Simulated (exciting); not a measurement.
**Electron–core-hole interaction in the W L₃ spectrum of WN2**

Aim: the W L₃ absorption edge of WN2 with the electron–hole interaction treated explicitly, and what each term of the kernel does.

Calculated with exciting sodium; X-ray absorption, core-level Bethe-Salpeter equation, exchange and statically screened direct term, Tamm-Dancoff, all-electron LAPW+lo LDA.

**1. Set-up**

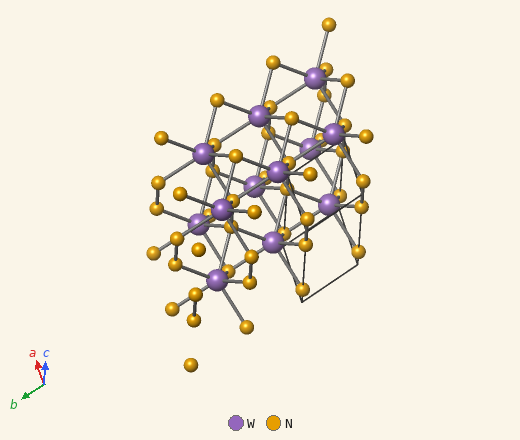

Start, viewed from a free direction; tungsten purple, nitrogen orange. 2×3×2 cells are drawn. Bonds to atoms that aren't drawn are left out. Some periodic images of atoms are drawn too.

Structure file:

```cif
data_structure
_symmetry_space_group_name_H-M 'P-6m2'
_symmetry_Int_Tables_number 187
_cell_length_a 2.9164
_cell_length_b 2.9164
_cell_length_c 3.9011
_cell_angle_alpha 90.000
_cell_angle_beta 90.000
_cell_angle_gamma 120.000
_cell_volume 28.74
loop_
_atom_site_label
_atom_site_type_symbol
_atom_site_symmetry_multiplicity
_atom_site_Wyckoff_symbol
_atom_site_fract_x
_atom_site_fract_y
_atom_site_fract_z
_atom_site_occupancy
W1 W 1 f 0.66667 0.33333 0.50000 1
N1 N 2 g 0.00000 0.00000 0.18175 1
```

Differences between curves are given as r.m.s. difference over r.m.s. height.

**2. Ground state**

The species files are the program's own, with muffin-tin radii set in the input.

Contents of input.xml:

```
<input>
  <title>WN2</title>
  <structure speciespath="." autormt="false" epslat="1.0e-5">
    <crystal>
      <basevect>5.5112194200 0.0000000000 0.0000000000</basevect>
      <basevect>-2.7556097099 4.7728560235 0.0000000000</basevect>
      <basevect>0.0000000000 0.0000000000 7.3720270807</basevect>
    </crystal>
    <species speciesfile="W.xml" rmt="1.885">
      <atom coord="0.6666666667 0.3333333333 0.5000000000"/>
    </species>
    <species speciesfile="N.xml" rmt="1.300">
      <atom coord="0.0000000000 0.0000000000 0.1817509600"/>
      <atom coord="0.0000000000 0.0000000000 0.8182490400"/>
    </species>
  </structure>
  <groundstate do="fromscratch" xctype="LDA_PW" ngridk="6 6 4" rgkmax="7" gmaxvr="14" nempty="8" swidth="0.001" maxscl="100" epsengy="1e-5"/>
</input>
```

Run with:

```sh
> OMP_NUM_THREADS=1 mpirun -n 2 exciting
```

Log:

```text
EXCITING SODIUM started
********************************************************************************
* Ground-state run starting from atomic densities                              *
********************************************************************************
+ Starting initialization                                                      +
 Lattice vectors (cartesian) :
      5.5112194200      0.0000000000      0.0000000000
     -2.7556097099      4.7728560235      0.0000000000
      0.0000000000      0.0000000000      7.3720270807
 Reciprocal lattice vectors (cartesian) :
      1.1400717025      0.6582207043     -0.0000000000
      0.0000000000      1.3164414087      0.0000000000
      0.0000000000     -0.0000000000      0.8523008988
 Unit cell volume                           :     193.9156935084
 Brillouin zone volume                      :       1.2791652339
 Species :    1 (W)
     parameters loaded from                 :    W.xml
     name                                   :    tungsten
     nuclear charge                         :     -74.00000000
     electronic charge                      :      74.00000000
     atomic mass                            :  335119.81910000
     muffin-tin radius                      :       1.88500000
     # of radial points in muffin-tin       :     600
     atomic positions (lattice) :
       1 :   0.00000000  0.00000000  0.00000000
 Species :    2 (N)
     parameters loaded from                 :    N.xml
     name                                   :    nitrogen
     nuclear charge                         :      -7.00000000
     electronic charge                      :       7.00000000
     atomic mass                            :   25532.72506000
     muffin-tin radius                      :       1.30000000
     # of radial points in muffin-tin       :     250
     atomic positions (lattice) :
       1 :   0.33333333  0.66666667  0.68175096
       2 :   0.33333333  0.66666667  0.31824904
 Total number of atoms per unit cell        :       3
 Spin treatment                             :    spin-unpolarised
 Number of Bravais lattice symmetries       :      24
 Number of crystal symmetries               :      12
 k-point grid                               :       6    6    4
 Total number of k-points                   :      30
 k-point set is reduced with crystal symmetries
 R^MT_min * |G+k|_max (rgkmax)              :       7.00000000
 Species with R^MT_min                      :       2 (N)
 Maximum |G+k| for APW functions            :       5.38461538
 Maximum |G| for potential and density      :      14.00000000
 G-vector grid sizes                        :      25    25    36
 Total number of G-vectors                  :    9009
 Maximum angular momentum used for
     APW functions                          :       8
     computing H and O matrix elements      :       8
     potential and density                  :       8
     inner part of muffin-tin               :       2
 Total nuclear charge                       :     -88.00000000
 Total electronic charge                    :      88.00000000
 Total core charge                          :      50.00000000
 Total valence charge                       :      38.00000000
 Number of empty states                     :       8
 Total number of valence states             :      28
 Maximum Hamiltonian size                   :     558
 Maximum number of plane-waves              :     523
 Total number of local-orbitals             :      35
 Exchange-correlation type                  :       3
     Perdew-Wang, Phys. Rev. B 45, 13244 (1992)
 Smearing scheme                            :    Gaussian
 Smearing width                             :       0.00100000
 Using multisecant Broyden potential mixing
+ Ending initialization                                                        +
********************************************************************************
* Groundstate module started                                                   *
********************************************************************************
 Output level for this task is set to normal
+ Self-consistent loop started                                                 +
 Density and potential initialised from atomic data
+ SCF iteration number :    1                                                  +
 Total energy                               :    -16242.66875094
 _______________________________________________________________
 Fermi energy                               :         0.54875801
 Kinetic energy                             :     18323.67059426
 Coulomb energy                             :    -34237.52821280
 Exchange energy                            :      -320.17854698
 Correlation energy                         :        -8.63258542
 DOS at Fermi energy (states/Ha/cell)       :         0.00000000
 Electron charges :
     core                                   :        50.00000000
     core leakage                           :         0.00023844
     valence                                :        38.00000000
     interstitial                           :         8.26156387
     charge in muffin-tin spheres :
                  atom     1     W          :        69.17226741
                  atom     2     N          :         5.28308436
                  atom     3     N          :         5.28308436
     total charge in muffin-tins            :        79.73843613
     total charge                           :        88.00000000
 Estimated fundamental gap                  :         0.05804191
        valence-band maximum at   30      0.3333  0.3333  0.5000
     conduction-band minimum at   30      0.3333  0.3333  0.5000
[... further iterations ...]
| Convergence targets achieved. Performing final SCF iteration                 +
 Total energy                               :    -16265.57544792
 _______________________________________________________________
 Fermi energy                               :         0.56159889
 Kinetic energy                             :     18306.52810899
 Coulomb energy                             :    -34243.20095424
 Exchange energy                            :      -320.27239002
 Correlation energy                         :        -8.63021264
 DOS at Fermi energy (states/Ha/cell)       :         0.00000000
 Electron charges :
     core                                   :        50.00000000
     core leakage                           :         0.00023450
     valence                                :        38.00000000
     interstitial                           :         8.46612934
     charge in muffin-tin spheres :
                  atom     1     W          :        69.64947523
                  atom     2     N          :         4.94219771
                  atom     3     N          :         4.94219771
     total charge in muffin-tins            :        79.53387066
     total charge                           :        88.00000000
 Estimated fundamental gap                  :         0.04591045
        valence-band maximum at   30      0.3333  0.3333  0.5000
     conduction-band minimum at   10      0.3333  0.3333  0.0000
+ Self-consistent loop stopped                                                 +
 STATE.OUT is written
********************************************************************************
* Groundstate module stopped                                                   *
********************************************************************************
 Total time spent (seconds)                 :        85.63
| EXCITING SODIUM stopped                                                      =
```

It took 87 s on 2 MPI ranks of Arm Neoverse V1, shared host.

The mesh shows a gap of 1.25 eV. Core levels (Dirac, from the valence top):

| atom | level | energy (eV) |
| --- | --- | --- |
| W | 3s1/2 | -2749.9 |
| W | 3p1/2 | -2518.0 |
| W | 3p3/2 | -2225.8 |
| W | 3d3/2 | -1834.2 |
| W | 3d5/2 | -1770.6 |
| W | 4s1/2 | -563.1 |
| W | 4p1/2 | -466.9 |
| W | 4p3/2 | -399.0 |
| W | 4d3/2 | -240.8 |
| W | 4d5/2 | -228.3 |
| N | 1s1/2 | -374.9 |

**3. A richer basis for the empty states**

Each species file gets more local orbitals, built from u and its energy derivative at 0.15 Ha and u at 0.9 Ha.

input.xml is that of step 2.

Contents of SPECIES.xml, added lines:

```
<lo l="L">  <!-- L = 0, 1, 2, and 3 from Cs on -->
  <wf matchingOrder="0" trialEnergy="0.1500" searchE="false"/>
  <wf matchingOrder="1" trialEnergy="0.1500" searchE="false"/>
  <wf matchingOrder="0" trialEnergy="0.9000" searchE="false"/>
</lo>
```

Run with:

```sh
> OMP_NUM_THREADS=1 mpirun -n 2 exciting
```

Log:

```text
EXCITING SODIUM started
********************************************************************************
* Ground-state run starting from atomic densities                              *
********************************************************************************
+ Starting initialization                                                      +
[... lattice and species ...]
 Spin treatment                             :    spin-unpolarised
 Number of Bravais lattice symmetries       :      24
[...]
valence-band maximum at   30      0.3333  0.3333  0.5000
     conduction-band minimum at   10      0.3333  0.3333  0.0000
+ Self-consistent loop stopped                                                 +
 STATE.OUT is written
********************************************************************************
* Groundstate module stopped                                                   *
********************************************************************************
 Total time spent (seconds)                 :       108.56
| EXCITING SODIUM stopped                                                      =
[key lines of the parts left out:]
Total energy                               :    -16265.57559492
Fermi energy                               :         0.56165178
```

It took 1.8 min on 2 MPI ranks.

Against the first ground state the total energy moves by -1 meV an atom and the gap by 0.00 eV.

(Continued in part 2 of 3.)

[Banner, clock and machine lines of the logs are left out without a mark of their own.]

[Logs are printed without paths, hosts, clocks, repeated set-up lines and the standing remarks that a program may print on its own settings, such as how far it seeks lower states.]

[Hosts, paths, dates, database ids (printed as entryN), source tags and the programs' standing remarks are cut or masked in the printed files.]
